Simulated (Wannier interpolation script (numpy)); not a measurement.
# Berry curvature of CdTe

CdTe, hexagonal, space group P6₃mc (No. 186), a = 4.633 Å and c = 7.602 Å. The curvature comes from a PBE run with spin–orbit coupling in Quantum ESPRESSO, interpolated by Wannier functions on 3 × 3 × 3 k-points. The map shows the x component of the Berry curvature of the filled states on the plane through Γ at right angles to x, over one repeat of the reciprocal lattice. Here x lies along a and z along c.

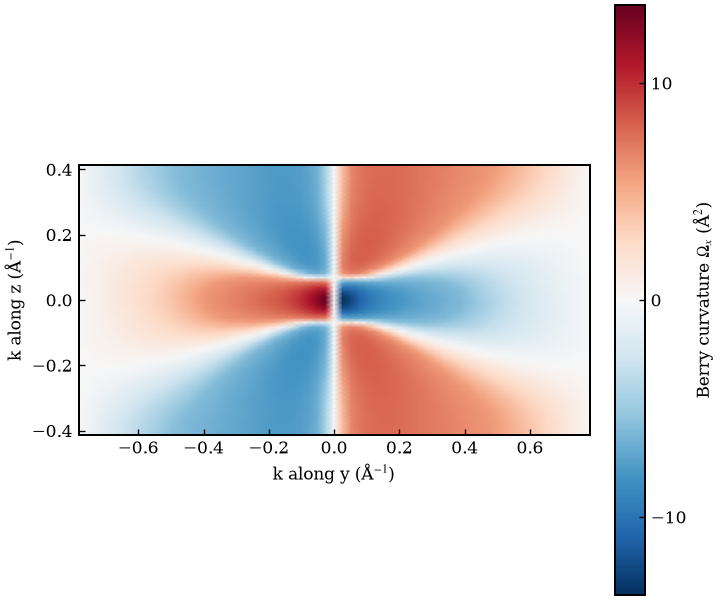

The curvature is uneven: 18 % of the points hold half of its total size. Sampled on 61 × 61 points, the values run from −48 to 48 Å², and the colour scale is logarithmic away from zero. The points lie 0.026 Å⁻¹ apart; finer structure doesn't show, so thin lines can break up into dashes, and the extremes depend on the spacing. The crystal isn't magnetic, so the curvature at −k is the negative of that at k and the sum over the zone vanishes: there is no anomalous Hall effect.

Values given without a source come from calculations.

Measured cost of this study's runs, whether or not they are used above (PBE, spin-orbit, CdTe, 4 atoms, cutoff 1047.6 eV), on shared hosts:

| program | run | k-mesh | hardware | wall time |
| --- | --- | --- | --- | --- |
| Quantum ESPRESSO's pw.x | SCF | 3×3×2 | 4 MPI ranks of Arm Neoverse V2 | 94 s |
| Quantum ESPRESSO's pw.x | states at fixed density | 3×3×3 | 4 MPI ranks of Arm Neoverse V2 | 5.7 min |
| Wannier interpolation script | sums over meshes up to 63×63×63 | 3×3×3 | 4 threads of Arm Neoverse V2 | 28 s |

Each time is that of one step. Some steps read the files of earlier runs, which need not all be listed here.
